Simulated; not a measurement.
**The gap of ZnSe (Stilleite): a ladder of methods and an error budget**

Aim: a best estimate of the quasiparticle gap of ZnSe (Stilleite), with each correction and its cost laid out.

Calculated with an electronic-structure code; density functionals, hybrids, G0W0, plane waves, PAW.

**Experimental background.**

- Gap 2.695 ± 0.003 eV: excitonic gap from free-exciton PL, not corrected for exciton binding; photoluminescence; 300 K; bulk crystal (Bridgman-grown crystal, polished and etched) (“Alloy Disordering Effects on the Thermal Conductivity and Energy Gap Temperature Dependence of Cd1−xZnxSe Ternary Crystals Grown by the Bridgman Method”, 2023, pmc:10253836).

Report form: the programs' logs are mostly left out.

In doubt: masses and optical values from hybrid runs of this build are listed as unsure (step 14), which bears on the screening that GW takes from such a start.

### Step 1. The starting structure

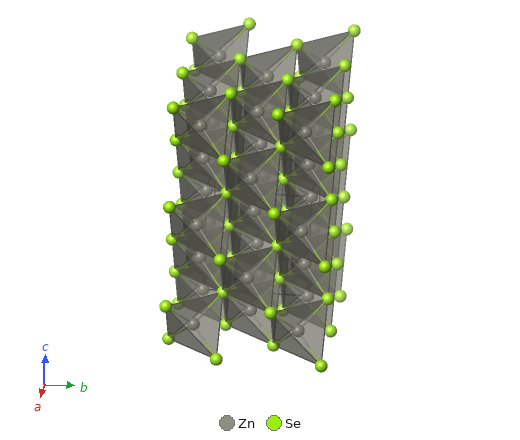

The cell as given, slightly off an axis (zinc grey, selenium green). 2×1×2 cells are drawn. This picture shows the conventional cell, with its axes. Some periodic images of atoms are drawn too.

The cell and positions come from the Crystallography Open Database and are kept as given unless a step says otherwise. The default PAW set here is soft_2. Its files were made with PBE.

### Step 2. PBE bands

The cheap functional maps the bands first; the places of the edges decide which points the dearer methods must see.

This step: DFT, PBE, plane waves, PAW.

input.yaml reads:

```yaml
crystal:
  lattice:
    - [0.0, 2.8338, 2.8338]
    - [2.8338, 0.0, 2.8338]
    - [2.8338, 2.8338, 0.0]
  atoms:
    - { symbol: Zn, position: [0.0, 0.0, 0.0] }
    - { symbol: Se, position: [0.25, 0.25, 0.25] }
kpoints:
  mp_grid: { grid: [8, 8, 8] }
  band_path:
    path:
      - [[0.0, 0.0, 0.0], [-0.5, -0.5, 0.0], [-0.375, -0.375, 0.25]]
      - [[-0.375, 0.0, 0.375], [0.0, 0.0, 0.0], [0.0, 0.0, 0.5], [-0.5, -0.25, 0.25], [-0.5, -0.5, 0.0]]
    npoints: 10
hamiltonian:
  xc: pbe
scf:
  occupations: { method: fermi_dirac, width: 0.02 }
  n_extra_bands: 4
output:
  eigenvalues: true
  write_density: true
  write_potential: true
  elf: true
  volumetric_format: npy
```

On the command line:

```sh
dft run input.yaml --threads 3 --pin off --max-ram 92160MiB --backend cuda --events-out ev --progress --plain --runs-dir out --devices 1 --max-vram 13GiB
```

Elapsed: 6.8 s, on 1 × NVIDIA H100 80GB HBM3 (shared by 6 runs) with 3 threads of AMD EPYC 7R13 (Zen 3), shared host; peak memory 0.91 GiB; 4.1 s of CPU time.

Numbers from this step:

| Property | Result |
| --- | --- |
| filled bands | 14 |
| gap | 1.288 eV |
| valence top at | Γ |
| conduction bottom at | Γ |
| least direct gap | 1.288 eV |

The gap is direct, at Γ.

The electronic bands at the labelled points (eV, zero at the top of the highest nominally filled band):

| point | band 11 | band 12 | band 13 | band 14 | band 15 | band 16 | band 17 | band 18 |
| --- | --- | --- | --- | --- | --- | --- | --- | --- |
| Γ | -6.17 | 0.00 | 0.00 | 0.00 | 1.29 | 5.81 | 5.81 | 5.81 |
| X | -5.99 | -4.75 | -2.18 | -2.18 | 2.99 | 3.47 | 10.73 | 11.25 |
| U | -5.90 | -4.71 | -3.08 | -1.79 | 3.59 | 5.60 | 9.05 | 9.27 |
| jump to K | -5.90 | -4.71 | -3.08 | -1.79 | 3.59 | 5.60 | 9.05 | 9.27 |
| Γ | -6.17 | 0.00 | 0.00 | 0.00 | 1.29 | 5.81 | 5.81 | 5.81 |
| L | -6.01 | -5.23 | -0.87 | -0.87 | 2.55 | 6.39 | 6.39 | 8.57 |
| W | -5.87 | -4.68 | -2.76 | -2.66 | 5.48 | 5.55 | 6.97 | 7.71 |
| X | -5.99 | -4.75 | -2.18 | -2.18 | 2.99 | 3.47 | 10.73 | 11.25 |

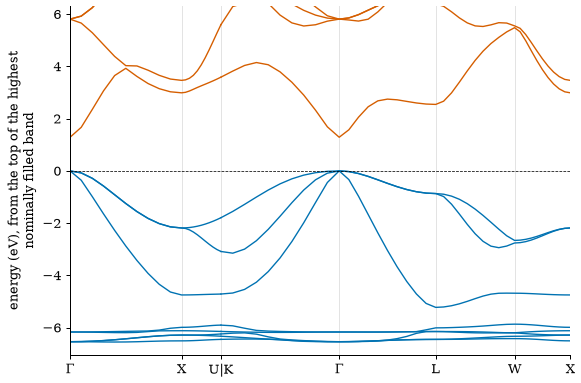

Electronic bands along the path; lines of filled and empty bands in two colours.

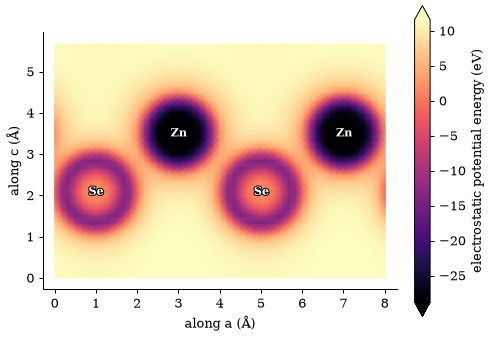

Electrostatic potential energy in the ac plane of a cell with a along [110], b along [-110] and c along [001] of the cube at fractional y = 0.000, with atoms of Zn and Se within 0.2 Å of it. With pseudopotentials it is smooth inside the atoms' cores, unlike the true potential. The map starts off the cell's origin, so that atoms lie inside it.

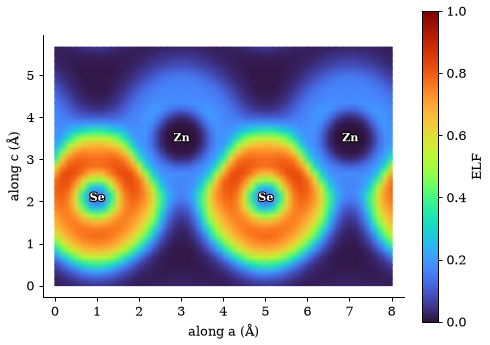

ELF in the ac plane of a cell with a along [110], b along [-110] and c along [001] of the cube at fractional y = 0.000, with atoms of Zn and Se within 0.2 Å of it. It is the smooth field of the valence electrons, not physical close to the nuclei. The map starts off the cell's origin, so that atoms lie inside it.

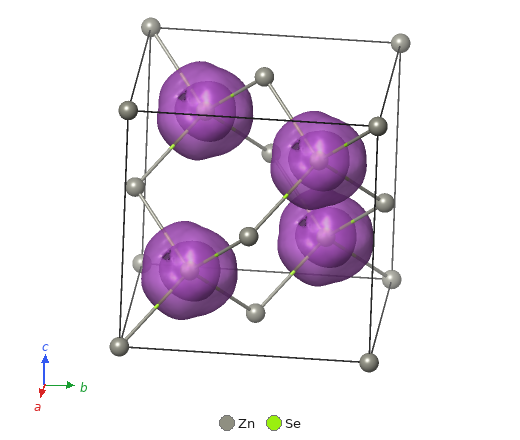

Surface of ELF = 0.74. Bonds to atoms that aren't drawn are left out.

### Step 3. LDA

A second semilocal functional shows how much of the gap hangs on that choice alone.

This step: DFT, LDA, plane waves, PAW.

input.yaml reads:

```yaml
crystal:
  lattice:
    - [0.0, 2.8338, 2.8338]
    - [2.8338, 0.0, 2.8338]
    - [2.8338, 2.8338, 0.0]
  atoms:
    - { symbol: Zn, position: [0.0, 0.0, 0.0] }
    - { symbol: Se, position: [0.25, 0.25, 0.25] }
kpoints:
  mp_grid: { grid: [8, 8, 8] }
  band_path:
    path:
      - [0.0, 0.0, 0.0]
      - [-0.5, -0.5, 0.0]
      - [-0.375, -0.375, 0.25]
      - [-0.375, 0.0, 0.375]
      - [0.0, 0.0, 0.5]
      - [-0.5, -0.25, 0.25]
    npoints: 1
hamiltonian:
  xc: lda
scf:
  occupations: { method: fixed }
  n_extra_bands: 4
output:
  eigenvalues: true
```

Elapsed: 4.3 s, on 1 × NVIDIA H100 80GB HBM3 (shared by 6 runs) with 3 threads; peak memory 0.88 GiB; 4.4 s of CPU time.

Numbers from this step:

```yaml
gap: 1.032 eV
valence_top_at: Γ
conduction_bottom_at: Γ
least_direct_gap: 1.032 eV
```

The gap stands −0.26 eV against PBE.

### Step 4. PBE+SOC

Spin-orbit coupling can split or shift the edges; a non-collinear run measures by how much.

This step: DFT, PBE with spin-orbit coupling, plane waves, PAW.

input.yaml: that of step 3 with these lines changed.

```diff
@@ -20,6 +20,9 @@
 hamiltonian:
-  xc: lda
+  xc: pbe
 scf:
-  occupations: { method: fixed }
-  n_extra_bands: 4
+  occupations: { method: fermi_dirac, width: 0.02 }
+  n_extra_bands: 8
+magnetization:
+  noncollinear: true
+  spin_orbit: true
 output:
```

Run time: 11 s. Hardware: 1 × NVIDIA H100 80GB HBM3 (shared by 6 runs) with 3 threads; peak memory 1 GiB; 21 s of CPU time.

This step gave:

| Item | Value |
| --- | --- |
| gap | 1.163 eV |
| valence top at | Γ |
| conduction bottom at | Γ |
| least direct gap | 1.163 eV |

The gap stands −0.12 eV against PBE.

### Step 5. r2SCAN

r2SCAN sits between gradient functionals and hybrids in what it does to gaps, at little more than semilocal cost.

This step: DFT, r2SCAN, plane waves, PAW.

input.yaml: that of step 4 with these lines changed.

```diff
@@ -20,9 +20,6 @@
 hamiltonian:
-  xc: pbe
+  xc: r2scan
 scf:
-  occupations: { method: fermi_dirac, width: 0.02 }
-  n_extra_bands: 8
-magnetization:
-  noncollinear: true
-  spin_orbit: true
+  occupations: { method: fixed }
+  n_extra_bands: 4
 output:
```

Elapsed: 11 s, on 1 × NVIDIA H100 80GB HBM3 (shared by 6 runs) with 3 threads; peak memory 0.93 GiB; 8 s of CPU time.

This step gave:

```yaml
gap: 1.863 eV
valence_top_at: Γ
conduction_bottom_at: Γ
least_direct_gap: 1.863 eV
```

The gap stands +0.58 eV against PBE.

### Step 6. HSE06

HSE06 mixes in a quarter of exact exchange at short range. Exchange couples all pairs of k points, which makes a full band path dear, so levels are read on the mesh and at chosen points.

This step: DFT, HSE06, plane waves, PAW.

input.yaml: that of step 5 with these lines changed.

```diff
@@ -9,3 +9,3 @@
 kpoints:
-  mp_grid: { grid: [8, 8, 8] }
+  mp_grid: { grid: [4, 4, 4] }
   band_path:
@@ -20,3 +20,3 @@
 hamiltonian:
-  xc: r2scan
+  xc: hse06
 scf:
```

Wall time 18 s (1 × NVIDIA H100 80GB HBM3 (shared by 6 runs) with 3 threads); peak memory 1 GiB; 18 s of CPU time.

This step gave:

| Property | Result |
| --- | --- |
| gap | 2.437 eV |
| valence top at | Γ |
| conduction bottom at | Γ |
| least direct gap | 2.437 eV |

The gap stands +1.15 eV against PBE.

### Step 7. PBE0

PBE0 differs from HSE06 by long-range exchange, so the pair shows what that tail is worth.

This step: DFT, PBE0, plane waves, PAW.

input.yaml: that of step 6 with these lines changed.

```diff
@@ -20,3 +20,3 @@
 hamiltonian:
-  xc: hse06
+  xc: pbe0
 scf:
```

Wall time 16 s (1 × NVIDIA H100 80GB HBM3 (shared by 6 runs) with 3 threads); peak memory 1 GiB; 20 s of CPU time.

Numbers from this step:

```yaml
gap: 3.099 eV
valence_top_at: Γ
conduction_bottom_at: Γ
least_direct_gap: 3.099 eV
```

The gap stands +1.81 eV against PBE.

### Step 8. DDH-PBE0

Here the share of exact exchange is set once to one over ε∞ of the semilocal ground state, the screening that GW applies at long range.

This step: DFT, dielectric-dependent PBE0 (fraction 1/eps_inf of PBE), plane waves, PAW.

input.yaml: that of step 7 with these lines changed.

```diff
@@ -8,2 +8,3 @@
     - { symbol: Se, position: [0.25, 0.25, 0.25] }
+  host: atoms
 kpoints:
@@ -20,3 +21,6 @@
 hamiltonian:
-  xc: pbe0
+  xc:
+    exchange: pbe
+    correlation: pbe
+    exx: { coeff: inverse_dielectric }
 scf:
@@ -26 +30,5 @@
   eigenvalues: true
+  write_density: true
+  write_potential: true
+  elf: true
+  volumetric_format: npy
```

It took 23 s on 1 × NVIDIA H100 80GB HBM3 (shared by 6 runs) with 3 threads; peak memory 1.1 GiB; 32 s of CPU time.

This step gave:

| Item | Value |
| --- | --- |
| gap | 2.265 eV |
| valence top at | Γ |
| conduction bottom at | Γ |
| least direct gap | 2.265 eV |
| exact-exchange fraction | 0.1376 |

The gap stands +0.98 eV against PBE; the share of exchange is 0.138, one over an ε∞ of 7.3.

### Step 9. Dielectric tensor

The response to a uniform field gives ε∞, a yardstick for the screening that GW builds on its mesh.

This step: dielectric response by perturbation theory, PBE, plane waves, PAW.

input.yaml reads:

```yaml
crystal:
  lattice:
    - [0.0, 2.8338, 2.8338]
    - [2.8338, 0.0, 2.8338]
    - [2.8338, 2.8338, 0.0]
  atoms:
    - { symbol: Zn, position: [0.0, 0.0, 0.0] }
    - { symbol: Se, position: [0.25, 0.25, 0.25] }
kpoints:
  mp_grid: { grid: [6, 6, 6] }
hamiltonian:
  xc: pbe
scf:
  occupations: { method: fixed }
dielectric: {}
```

Wall time 22 s (1 × NVIDIA H100 80GB HBM3 (shared by 6 runs) with 3 threads); peak memory 1.2 GiB.

Numbers from this step:

| Quantity | Value |
| --- | --- |
| stated error of ε∞ | 0.019 |

One over ε∞ averages 0.14, under the quarter of exact exchange in PBE0, which by this rule of thumb may open the gap too far.

High-frequency dielectric tensor:

```
7.27 0.00 0.00
0.00 7.27 0.00
0.00 0.00 7.27
```

### Step 10. G0W0, 6×6×6 mesh, 48 empty bands, screening to 60 eV

G0W0 replaces the xc potential by the self-energy, built once from these orbitals. Only a window of levels is corrected, while the sums run over the empty bands that the input names.

This step: G0W0 on PBE, plane waves, PAW.

input.yaml: that of step 9 with these lines changed.

```diff
@@ -14,2 +14,7 @@
   occupations: { method: fixed }
-dielectric: {}
+gw:
+  n_empty_bands: 48
+  ecut_chi: 60
+  qp_bands: [v2, c2]
+  qp_kpoints: band_edges
+  screening: { model: contour_deformation }
```

Run time: 10 s. Hardware: 1 × NVIDIA H100 80GB HBM3 (shared by 6 runs) with 3 threads; peak memory 1 GiB; 14 s of CPU time.

Numbers from this step:

* bands summed: 62
* RPA ε∞ on this mesh (eigenvalues): 8.505, 8.505, 8.505
* plane waves in the screening matrix: 59
* G0W0 gap on the mesh: 2.444 eV
* k of the valence top: 0, 0, 0
* k of the conduction bottom: 0, 0, 0
* starting gap on the mesh: 1.287 eV
* least direct G0W0 gap on the computed points: 2.444 eV

The gap on the mesh goes from 1.29 eV to 2.44 eV, a correction of +1.16 eV. Between the two edge states, bare exchange in place of the xc potential would open the gap by 6.94 eV, and correlation takes back 5.79 eV.

### Step 11. G0W0, 6×6×6 mesh, 135 empty bands, screening to 120 eV

Another rung: the empty bands reach about as high as the screening cutoff, so the two stay in balance.

input.yaml: that of step 10 with these lines changed.

```diff
@@ -15,4 +15,4 @@
 gw:
-  n_empty_bands: 48
-  ecut_chi: 60
+  n_empty_bands: 135
+  ecut_chi: 120
   qp_bands: [v2, c2]
```

Run time: 19 s. Hardware: 1 × NVIDIA H100 80GB HBM3 (shared by 6 runs) with 3 threads; peak memory 1.1 GiB.

This step gave:

```yaml
bands_summed: 149
rpa_eps_infinity_on_this_mesh_eigenvalues: 8.519, 8.519, 8.519
plane_waves_in_the_screening_matrix: 137
g0w0_gap_on_the_mesh: 2.374 eV
k_of_the_valence_top: 0, 0, 0
k_of_the_conduction_bottom: 0, 0, 0
starting_gap_on_the_mesh: 1.287 eV
least_direct_g0w0_gap_on_the_computed_points: 2.374 eV
```

Against the run with 6×6×6 mesh, 48 empty bands, screening to 60 eV, the gap moves by −0.07 eV.

### Step 12. G0W0, 6×6×6 mesh, 292 empty bands, screening to 200 eV

input.yaml: that of step 11 with these lines changed.

```diff
@@ -15,4 +15,4 @@
 gw:
-  n_empty_bands: 135
-  ecut_chi: 120
+  n_empty_bands: 292
+  ecut_chi: 200.0
   qp_bands: [v2, c2]
```

Elapsed: 34 s, on 1 × NVIDIA H100 80GB HBM3 (shared by 6 runs) with 3 threads; peak memory 1.4 GiB; 49 s of CPU time.

This step gave:

```yaml
bands_summed: 306
rpa_eps_infinity_on_this_mesh_eigenvalues: 8.526, 8.526, 8.526
plane_waves_in_the_screening_matrix: 283
q_points_in_the_mesh: 216
g0w0_gap_on_the_mesh: 2.337 eV
k_of_the_valence_top: 0, 0, 0
k_of_the_conduction_bottom: 0, 0, 0
starting_gap_on_the_mesh: 1.287 eV
z_at_the_valence_top: 0.7634
z_at_the_conduction_bottom: 0.7922
least_direct_g0w0_gap_on_the_computed_points: 2.337 eV
```

Against the run with 6×6×6 mesh, 135 empty bands, screening to 120 eV, the gap moves by −0.04 eV.

Limits: finite bands, cutoff and mesh; no spin-orbit coupling. v1 is the top filled band, c1 the lowest empty one. Levels before and after the correction, in eV, zero at the valence-band top of each column:

|  | conduction bottom | valence top |
| --- | --- | --- |
| Kohn-Sham | 1.29 | 0.00 |
| G0W0 | 2.34 | 0.00 |

|  | level | occupation | energy (eV) |
| --- | --- | --- | --- |
| Kohn-Sham | Γ v2-v1 | 2 | 0.000 |
| Kohn-Sham | Γ c1 | 0 | 1.287 |
| Kohn-Sham | Γ c2 | 0 | 5.808 |
| G0W0 | Γ v2-v1 | 2 | 0.000 |
| G0W0 | Γ c1 | 0 | 2.337 |
| G0W0 | Γ c2 | 0 | 6.907 |

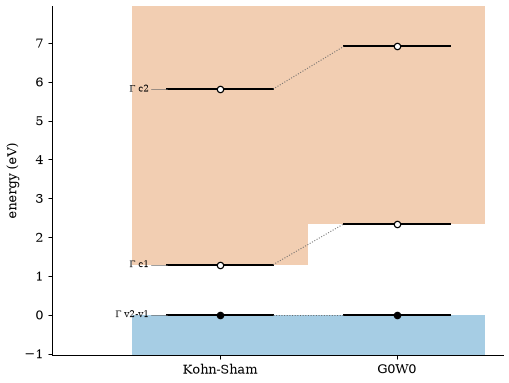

Levels before and after the correction. Shaded: valence and conduction bands. Filled marks are occupied levels, open marks empty ones.

How the two edges are built up, in eV (the quasiparticle level is the starting level plus Σx plus Σc less Vxc):

| run | edge | start | Σx | Σc | Vxc | Z | QP |
| --- | --- | --- | --- | --- | --- | --- | --- |
| 62 bands | valence top | 6.78 | -21.80 | 2.41 | -18.87 | 0.77 | 6.27 |
| 62 bands | conduction bottom | 8.07 | -9.78 | -3.38 | -13.80 | 0.79 | 8.71 |
| 149 bands | valence top | 6.78 | -21.80 | 2.15 | -18.87 | 0.76 | 6.01 |
| 149 bands | conduction bottom | 8.07 | -9.78 | -3.71 | -13.80 | 0.79 | 8.38 |
| 306 bands | valence top | 6.78 | -21.80 | 1.99 | -18.87 | 0.76 | 5.85 |
| 306 bands | conduction bottom | 8.07 | -9.78 | -3.90 | -13.80 | 0.79 | 8.19 |

### Step 13. G0W0@PBE, 4×4×4 mesh, 135 empty bands, screening to 120 eV

A second mesh at equal bands and cutoff isolates the sampling error. Bands and cutoff differ from the step before, so it is read against an earlier run that matches them.

input.yaml, the sections that differ from step 12:

```yaml
kpoints:
  mp_grid: { grid: [4, 4, 4] }
gw:
  n_empty_bands: 135
  ecut_chi: 120
  qp_bands: [v2, c2]
  qp_kpoints: band_edges
  screening: { model: contour_deformation }
# crystal, hamiltonian, scf: as in step 12
```

Elapsed: 11 s, on 1 × NVIDIA H100 80GB HBM3 (shared by 6 runs) with 3 threads; peak memory 1.1 GiB; 19 s of CPU time.

Numbers from this step:

- bands summed: 149
- RPA ε∞ on this mesh (eigenvalues): 13.63, 13.63, 13.63
- plane waves in the screening matrix: 137
- G0W0 gap on the mesh: 2.292 eV
- k of the valence top: 0, 0, 0
- k of the conduction bottom: 0, 0, 0
- starting gap on the mesh: 1.276 eV
- least direct G0W0 gap on the computed points: 2.292 eV

Against the run with 6×6×6 mesh, 135 empty bands, screening to 120 eV, the gap moves by −0.08 eV.

### Step 14. G0W0@HSE06, 6×6×6 mesh, 135 empty bands, screening to 120 eV

One-shot GW remembers its start. Another functional's orbitals and levels show by how much.

This step: G0W0 on HSE06, plane waves, PAW.

input.yaml: that of step 13 with these lines changed.

```diff
@@ -9,5 +9,5 @@
 kpoints:
-  mp_grid: { grid: [4, 4, 4] }
+  mp_grid: { grid: [6, 6, 6] }
 hamiltonian:
-  xc: pbe
+  xc: hse06
 scf:
```

Wall time 38 s (1 × NVIDIA H100 80GB HBM3 (shared by 6 runs) with 3 threads); peak memory 1.4 GiB; 52 s of CPU time.

Numbers from this step:

| Item | Value |
| --- | --- |
| bands summed | 149 |
| RPA ε∞ on this mesh (eigenvalues) | 5.502, 5.502, 5.502 |
| plane waves in the screening matrix | 137 |
| G0W0 gap on the mesh | 2.943 eV |
| k of the valence top | 0, 0, 0 |
| k of the conduction bottom | 0, 0, 0 |
| starting gap on the mesh | 2.415 eV |
| least direct G0W0 gap on the computed points | 2.943 eV |

Against the run with 6×6×6 mesh, 135 empty bands, screening to 120 eV on PBE, the gap moves by +0.57 eV, while the start moved by +1.13 eV.

(Part 1 of 2 ends here.)

[Paths, hosts, dates, memory and timing lines, banners, echoed tables and standing remarks are left out of the program output.]

[Logs are printed without paths, hosts, clocks, repeated set-up lines and the standing remarks that a program may print on its own settings, such as how far it seeks lower states.]

[Runs of the session that timed out or met a known fault of the program may be left out.]

[Cells called generated may have been cut or substituted from an entry of the Crystallography Open Database or the Materials Project.]

[Hosts, paths, dates, database ids (printed as entryN), source tags and the programs' standing remarks are cut or masked in the printed files.]
